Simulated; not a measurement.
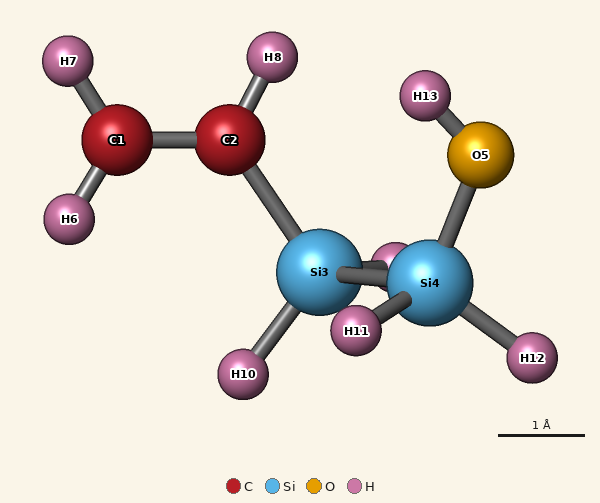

Fig. 1: The input geometry (ball-and-stick view, seen at a tilt; atoms are numbered from 1 in the order of the input).

C2H8OSi2: molecular dynamics (part 1 of 2)

C2H8OSi2, SMILES C=C[SiH2][SiH2]O, computed with RKS BLYP-d3bjatm/def2-SVP.

The geometry comes from this level: PBE0-D4/def2-TZVP. Figures and captions count atoms from 1; the log counts them from 0 in places.

Input
```yaml
crystal:
  periodic: [false, false, false]
  atoms:
    - {symbol: C, position_ang: [-2.302369, -0.579921, 0.284488]}
    - {symbol: C, position_ang: [-1.228246, -0.571099, -0.501157]}
    - {symbol: Si, position_ang: [0.484364, -1.050807, 0.062912]}
    - {symbol: Si, position_ang: [1.765561, 0.910911, 0.271748]}
    - {symbol: O, position_ang: [1.471174, 1.946320, -0.987930]}
    - {symbol: H, position_ang: [-2.251850, -0.907503, 1.319147]}
    - {symbol: H, position_ang: [-3.280809, -0.268118, -0.070690]}
    - {symbol: H, position_ang: [-1.352683, -0.237510, -1.531242]}
    - {symbol: H, position_ang: [1.101318, -1.977082, -0.927905]}
    - {symbol: H, position_ang: [0.386152, -1.744979, 1.378203]}
    - {symbol: H, position_ang: [1.434784, 1.553746, 1.578863]}
    - {symbol: H, position_ang: [3.226061, 0.646094, 0.233660]}
    - {symbol: H, position_ang: [0.567047, 2.245248, -1.095498]}
basis:
  gaussian: {orbitals: def2-SVP}
hamiltonian: {xc: {name: BLYP}, dispersion: d3bjatm}
md: {timestep: 0.5 fs, n_steps: 50, ensemble: nvt_langevin, temperature: 500, initial_velocities: maxwell_boltzmann, friction: 0.01, seed: 223}
```

Hardware: 4 threads of Intel Xeon @ 2.60GHz, 23 GiB of memory available, shared host.

Command:
```bash
dft run in.yaml --threads 4 --pin off --events-out ev --progress --plain --max-ram 10444MiB
```

The program's output
```
Functional definition: BLYP
  name "BLYP"
  cite "Becke, Phys. Rev. A 38, 3098 (1988) doi:10.1103/PhysRevA.38.3098"
  cite "Lee, Yang & Parr, Phys. Rev. B 37, 785 (1988) doi:10.1103/PhysRevB.37.785"
  parameter beta = 0.0042
  parameter a = 0.04918
  parameter b = 0.132
  parameter c = 0.2533
  parameter d = 0.349
  exchange = b88_x(beta = beta)
  correlation = lyp_c(a = a, b = b, c = c, d = d)
1315 factors; their error is unknown
mean field evaluation 1: about -19983.7608 eV, gradient 7.5e1 eV
mean field evaluation 2: about -19934.9741 eV, gradient 1.6e2 eV
mean field evaluation 4: about -19996.1007 eV, gradient 1.4e1 eV
mean field evaluation 8: about -19996.5450 eV, gradient 8.0e-2 eV
mean field evaluation 16: about -19996.4520 eV, gradient 8.6e-5 eV
mean field -19996.45199161 eV, -734.8560566097 hartree, gradient 1.4e-5 eV, S^2 0.000000; 0 other end points of the search recorded, 0 dependent functions left out
the calculation of the forces begins
reference -19996.45237757 eV, -734.8560707935 hartree; 28, 28 occupied and 90, 90 virtual orbitals, 1315 factors
md step     0: t =     0.00 fs  T =   461.5 K  F+E_penalty+E_count = -19997.10162272 eV  E_kin = 0.775560 eV  (29 SCF iters)
these checks for a lower state are left out or cut short: starts, cluster_reference, orbital_swaps, neighbouring_geometries, increment
1315 factors; their error is unknown
mean field -19996.38791583 eV, -734.8537018683 hartree, gradient 1.5e-5 eV, S^2 0.000000; 0 other end points of the search recorded, 0 dependent functions left out
the calculation of the forces begins
reference -19996.38830078 eV, -734.8537160147 hartree; 28, 28 occupied and 90, 90 virtual orbitals, 1315 factors
md step     1: t =     0.50 fs  T =   416.9 K  F+E_penalty+E_count = -19997.03796520 eV  E_kin = 0.700626 eV  (32 SCF iters)
[... from here on the SCF iterations and repeated set-up lines of each step are left out, up to the last step ...]
md step     2: t =     1.00 fs  T =   369.1 K  F+E_penalty+E_count = -19996.93545843 eV  E_kin = 0.620204 eV  (32 SCF iters)
md step     3: t =     1.50 fs  T =   302.3 K  F+E_penalty+E_count = -19996.84005852 eV  E_kin = 0.507930 eV  (32 SCF iters)
md step     4: t =     2.00 fs  T =   280.9 K  F+E_penalty+E_count = -19996.79477653 eV  E_kin = 0.472001 eV  (32 SCF iters)
md step     5: t =     2.50 fs  T =   301.8 K  F+E_penalty+E_count = -19996.81564079 eV  E_kin = 0.507098 eV  (32 SCF iters)
md step     6: t =     3.00 fs  T =   345.5 K  F+E_penalty+E_count = -19996.87853818 eV  E_kin = 0.580592 eV  (32 SCF iters)
md step     7: t =     3.50 fs  T =   359.7 K  F+E_penalty+E_count = -19996.93805897 eV  E_kin = 0.604449 eV  (32 SCF iters)
md step     8: t =     4.00 fs  T =   371.9 K  F+E_penalty+E_count = -19996.96911701 eV  E_kin = 0.624913 eV  (32 SCF iters)
md step     9: t =     4.50 fs  T =   389.8 K  F+E_penalty+E_count = -19996.96656215 eV  E_kin = 0.655034 eV  (32 SCF iters)
md step    10: t =     5.00 fs  T =   362.7 K  F+E_penalty+E_count = -19996.93341767 eV  E_kin = 0.609392 eV  (32 SCF iters)
md step    11: t =     5.50 fs  T =   334.7 K  F+E_penalty+E_count = -19996.88063144 eV  E_kin = 0.562426 eV  (32 SCF iters)
md step    12: t =     6.00 fs  T =   317.7 K  F+E_penalty+E_count = -19996.82172522 eV  E_kin = 0.533789 eV  (32 SCF iters)
md step    13: t =     6.50 fs  T =   271.4 K  F+E_penalty+E_count = -19996.76953733 eV  E_kin = 0.455984 eV  (32 SCF iters)
md step    14: t =     7.00 fs  T =   253.1 K  F+E_penalty+E_count = -19996.73390783 eV  E_kin = 0.425251 eV  (32 SCF iters)
md step    15: t =     7.50 fs  T =   226.9 K  F+E_penalty+E_count = -19996.71870084 eV  E_kin = 0.381203 eV  (32 SCF iters)
md step    16: t =     8.00 fs  T =   227.2 K  F+E_penalty+E_count = -19996.72991341 eV  E_kin = 0.381829 eV  (32 SCF iters)
md step    17: t =     8.50 fs  T =   244.8 K  F+E_penalty+E_count = -19996.76384534 eV  E_kin = 0.411328 eV  (32 SCF iters)
md step    18: t =     9.00 fs  T =   281.9 K  F+E_penalty+E_count = -19996.80677081 eV  E_kin = 0.473665 eV  (30 SCF iters)
md step    19: t =     9.50 fs  T =   302.3 K  F+E_penalty+E_count = -19996.84801695 eV  E_kin = 0.507974 eV  (32 SCF iters)
md step    20: t =    10.00 fs  T =   307.7 K  F+E_penalty+E_count = -19996.87813045 eV  E_kin = 0.517132 eV  (32 SCF iters)
md step    21: t =    10.50 fs  T =   315.8 K  F+E_penalty+E_count = -19996.89333594 eV  E_kin = 0.530600 eV  (32 SCF iters)
md step    22: t =    11.00 fs  T =   306.7 K  F+E_penalty+E_count = -19996.89813809 eV  E_kin = 0.515320 eV  (32 SCF iters)
md step    23: t =    11.50 fs  T =   301.5 K  F+E_penalty+E_count = -19996.88823570 eV  E_kin = 0.506568 eV  (32 SCF iters)
md step    24: t =    12.00 fs  T =   297.1 K  F+E_penalty+E_count = -19996.86001560 eV  E_kin = 0.499187 eV  (32 SCF iters)
md step    25: t =    12.50 fs  T =   268.5 K  F+E_penalty+E_count = -19996.82108854 eV  E_kin = 0.451260 eV  (32 SCF iters)
md step    26: t =    13.00 fs  T =   260.7 K  F+E_penalty+E_count = -19996.78575237 eV  E_kin = 0.438125 eV  (32 SCF iters)
md step    27: t =    13.50 fs  T =   250.1 K  F+E_penalty+E_count = -19996.77219287 eV  E_kin = 0.420189 eV  (32 SCF iters)
md step    28: t =    14.00 fs  T =   251.1 K  F+E_penalty+E_count = -19996.79241375 eV  E_kin = 0.422019 eV  (32 SCF iters)
md step    29: t =    14.50 fs  T =   282.0 K  F+E_penalty+E_count = -19996.83218812 eV  E_kin = 0.473903 eV  (32 SCF iters)
md step    30: t =    15.00 fs  T =   316.7 K  F+E_penalty+E_count = -19996.87147212 eV  E_kin = 0.532178 eV  (32 SCF iters)
md step    31: t =    15.50 fs  T =   321.3 K  F+E_penalty+E_count = -19996.89705751 eV  E_kin = 0.539980 eV  (32 SCF iters)
md step    32: t =    16.00 fs  T =   330.5 K  F+E_penalty+E_count = -19996.90640008 eV  E_kin = 0.555360 eV  (31 SCF iters)
md step    33: t =    16.50 fs  T =   341.6 K  F+E_penalty+E_count = -19996.89755214 eV  E_kin = 0.573966 eV  (32 SCF iters)
md step    34: t =    17.00 fs  T =   335.4 K  F+E_penalty+E_count = -19996.87149815 eV  E_kin = 0.563621 eV  (32 SCF iters)
md step    35: t =    17.50 fs  T =   292.7 K  F+E_penalty+E_count = -19996.83326439 eV  E_kin = 0.491785 eV  (32 SCF iters)
md step    36: t =    18.00 fs  T =   260.0 K  F+E_penalty+E_count = -19996.78239974 eV  E_kin = 0.436883 eV  (32 SCF iters)
md step    37: t =    18.50 fs  T =   225.5 K  F+E_penalty+E_count = -19996.72703250 eV  E_kin = 0.378993 eV  (30 SCF iters)
md step    38: t =    19.00 fs  T =   187.2 K  F+E_penalty+E_count = -19996.68718116 eV  E_kin = 0.314569 eV  (32 SCF iters)
md step    39: t =    19.50 fs  T =   209.5 K  F+E_penalty+E_count = -19996.68316952 eV  E_kin = 0.352038 eV  (32 SCF iters)
md step    40: t =    20.00 fs  T =   236.5 K  F+E_penalty+E_count = -19996.72510923 eV  E_kin = 0.397375 eV  (32 SCF iters)
md step    41: t =    20.50 fs  T =   271.9 K  F+E_penalty+E_count = -19996.80162086 eV  E_kin = 0.456977 eV  (32 SCF iters)
md step    42: t =    21.00 fs  T =   320.6 K  F+E_penalty+E_count = -19996.88828325 eV  E_kin = 0.538674 eV  (32 SCF iters)
md step    43: t =    21.50 fs  T =   372.3 K  F+E_penalty+E_count = -19996.96059986 eV  E_kin = 0.625666 eV  (32 SCF iters)
md step    44: t =    22.00 fs  T =   420.6 K  F+E_penalty+E_count = -19996.99187622 eV  E_kin = 0.706809 eV  (32 SCF iters)
md step    45: t =    22.50 fs  T =   408.1 K  F+E_penalty+E_count = -19996.96913743 eV  E_kin = 0.685809 eV  (32 SCF iters)
md step    46: t =    23.00 fs  T =   382.5 K  F+E_penalty+E_count = -19996.89918201 eV  E_kin = 0.642767 eV  (32 SCF iters)
md step    47: t =    23.50 fs  T =   336.7 K  F+E_penalty+E_count = -19996.80473176 eV  E_kin = 0.565843 eV  (32 SCF iters)
md step    48: t =    24.00 fs  T =   274.6 K  F+E_penalty+E_count = -19996.71648459 eV  E_kin = 0.461433 eV  (32 SCF iters)
md step    49: t =    24.50 fs  T =   249.6 K  F+E_penalty+E_count = -19996.66904946 eV  E_kin = 0.419505 eV  (32 SCF iters)
these checks for a lower state are left out or cut short: starts, cluster_reference, orbital_swaps, neighbouring_geometries, increment
1315 factors; their error is unknown
mean field -19996.04249565 eV, -734.8410079109 hartree, gradient 2.0e-5 eV, S^2 0.000000; 0 other end points of the search recorded, 0 dependent functions left out
the calculation of the forces begins
reference -19996.04288634 eV, -734.8410222682 hartree; 28, 28 occupied and 90, 90 virtual orbitals, 1315 factors
1315 factors; their error is unknown
mean field evaluation 416: about -19996.0803 eV, gradient 3.7e0 eV
mean field -19996.04249565 eV, -734.8410079109 hartree, gradient 2.2e-5 eV, S^2 0.000000; 1 other end points of the search recorded, 0 dependent functions left out
the calculation of the forces begins
reference -19996.04288634 eV, -734.8410222682 hartree; 28, 28 occupied and 90, 90 virtual orbitals, 1315 factors
md step    50: t =    25.00 fs  T =   252.1 K  F+E_penalty+E_count = -19996.67791468 eV  E_kin = 0.423620 eV  (30 SCF iters)
```

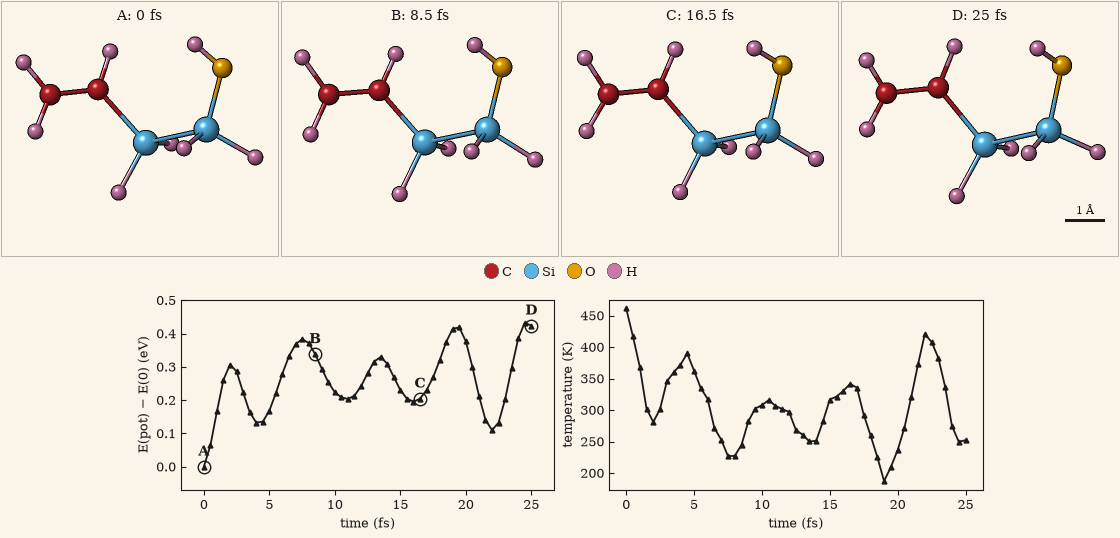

Fig. 2: Frames of the molecular dynamics (ball-and-stick, seen at a tilt) above the curves, on which the letters mark them. The trajectory kept here has 51 frames over 25 fs. The temperature starts at 462 K, ranges from 187 to 462 K and averages 295 K over the second half. The potential energy ends 0.424 eV above its first value. After an unweighted best fit of the last frame on the first, the root-mean-square displacement is 0.28 Å, and H6 has moved furthest (0.52 Å).

```
Total energy: -19996.67830536 eV, -734.8643734867 hartree
Atom 0 at    -2.388776    -0.652176     0.173828 Å, force     3.758988    -0.578329    -0.508251 eV/Å
Atom 1 at    -1.222568    -0.398478    -0.493326 Å, force    -0.119619     0.617323    -0.096198 eV/Å
Atom 2 at     0.494337    -1.063688     0.070698 Å, force     0.000196     0.048799     0.091891 eV/Å
Atom 3 at     1.865061     0.910362     0.258810 Å, force    -0.720952     0.017011    -0.266287 eV/Å
Atom 4 at     1.487328     2.010981    -1.014615 Å, force    -1.690816     1.210868     1.287546 eV/Å
Atom 5 at    -2.458139    -1.317316     1.008111 Å, force    -0.084684    -0.762416     0.821417 eV/Å
Atom 6 at    -3.207004    -0.152174    -0.155658 Å, force    -3.310071     1.649077    -0.886815 eV/Å
Atom 7 at    -1.274360     0.424825    -1.317556 Å, force     0.252905    -1.314176     0.985482 eV/Å
Atom 8 at     1.148623    -2.064022    -0.908072 Å, force    -0.347018     0.409656     0.333470 eV/Å
Atom 9 at     0.385886    -1.749735     1.459018 Å, force    -0.077820     0.242761    -0.678426 eV/Å
Atom 10 at     1.654570     1.524175     1.655058 Å, force     0.191437    -0.101989    -0.472074 eV/Å
Atom 11 at     3.260662     0.542300    -0.028725 Å, force     0.538867    -0.050377     0.170093 eV/Å
Atom 12 at     0.730265     2.650000    -0.716564 Å, force     1.608588    -1.388208    -0.781848 eV/Å
Dipole moment:    -0.289426     0.171716     0.183974 e Å
```

Trajectory as extended XYZ (Å, eV, eV/Å), 16 of the 51 frames kept, from step=0 to step=50
```
13
Properties=species:S:1:pos:R:3:forces:R:3 step=0 time_fs=0.0 energy=-19997.10162 temperature=461.5
C    -2.3024   -0.5799    0.2845   -0.5020   0.0152   0.3334
C    -1.2282   -0.5711   -0.5012    0.6161  -0.0661  -0.2766
Si    0.4844   -1.0508    0.0629    0.2378  -0.0384   0.0422
Si    1.7656    0.9109    0.2717    0.1428  -0.4879   0.6012
O     1.4712    1.9463   -0.9879    0.5258   0.4174  -0.7758
H    -2.2519   -0.9075    1.3191    0.0039  -0.1696   0.5570
H    -3.2808   -0.2681   -0.0707   -0.5353   0.1661  -0.1713
H    -1.3527   -0.2375   -1.5312   -0.0227   0.1827  -0.5365
H     1.1013   -1.9771   -0.9279    0.1125  -0.1477  -0.1682
H     0.3862   -1.7450    1.3782   -0.0179  -0.1227   0.2124
H     1.4348    1.5537    1.5789   -0.0526   0.0756   0.2869
H     3.2261    0.6461    0.2337    0.2329  -0.0627   0.0073
H     0.5670    2.2452   -1.0955   -0.7413   0.2381  -0.1120
13
Properties=species:S:1:pos:R:3:forces:R:3 step=3 time_fs=1.5 energy=-19996.84006 temperature=302.3
C    -2.3157   -0.5843    0.2847    2.4303  -0.4171  -0.3800
C    -1.2189   -0.5688   -0.4917   -0.2865   0.4087  -1.2241
Si    0.4758   -1.0508    0.0615    0.4542   0.2361   0.0902
Si    1.7715    0.9106    0.2682    0.5426  -0.7364   0.3005
O     1.4701    1.9472   -0.9882    2.5549  -0.3395  -0.5820
H    -2.2766   -0.9488    1.2735    0.0795  -0.5762   1.7262
H    -3.2215   -0.2490   -0.0502   -2.9742   1.0327  -1.1094
H    -1.3206   -0.1994   -1.5603    0.0275  -0.1832   0.7823
H     1.0783   -1.9897   -0.8972    0.2728  -0.3337  -0.4272
H     0.4004   -1.7184    1.3680   -0.0659  -0.2966   0.5858
H     1.4741    1.5541    1.5596   -0.1823   0.2216   0.6073
H     3.2497    0.6403    0.2449   -0.0697  -0.0327  -0.0526
H     0.6038    2.2557   -1.0624   -2.7832   1.0162  -0.3170
13
Properties=species:S:1:pos:R:3:forces:R:3 step=7 time_fs=3.5 energy=-19996.93806 temperature=359.7
C    -2.3259   -0.5893    0.2822    1.6313  -0.1457  -0.7039
C    -1.2059   -0.5613   -0.4808   -1.1754   0.7606  -1.6878
Si    0.4663   -1.0525    0.0597    0.8659   0.2382   0.2747
Si    1.7795    0.9105    0.2629    0.5645  -0.7457   0.4884
O     1.4733    1.9501   -0.9879    0.0687   0.6218  -0.9023
H    -2.3016   -1.0233    1.2616   -0.0241  -0.3122   1.0807
H    -3.2462   -0.2031   -0.0661   -1.5256   0.5063  -0.5309
H    -1.2826   -0.1530   -1.5701   -0.0005  -0.3918   1.4834
H     1.0572   -2.0249   -0.8659    0.3185  -0.3490  -0.5171
H     0.4125   -1.6935    1.3732   -0.1035  -0.3446   0.7244
H     1.5362    1.5698    1.5657   -0.2606   0.1405   0.5042
H     3.2612    0.6417    0.2597   -0.1009  -0.0697  -0.1619
H     0.5760    2.3108   -1.0307   -0.2582   0.0914  -0.0517
```

The run behind this (13 atoms in its input) took 56 s on 4 threads of Intel Xeon at 2.6 GHz. The machine was shared, and the program was a development build.
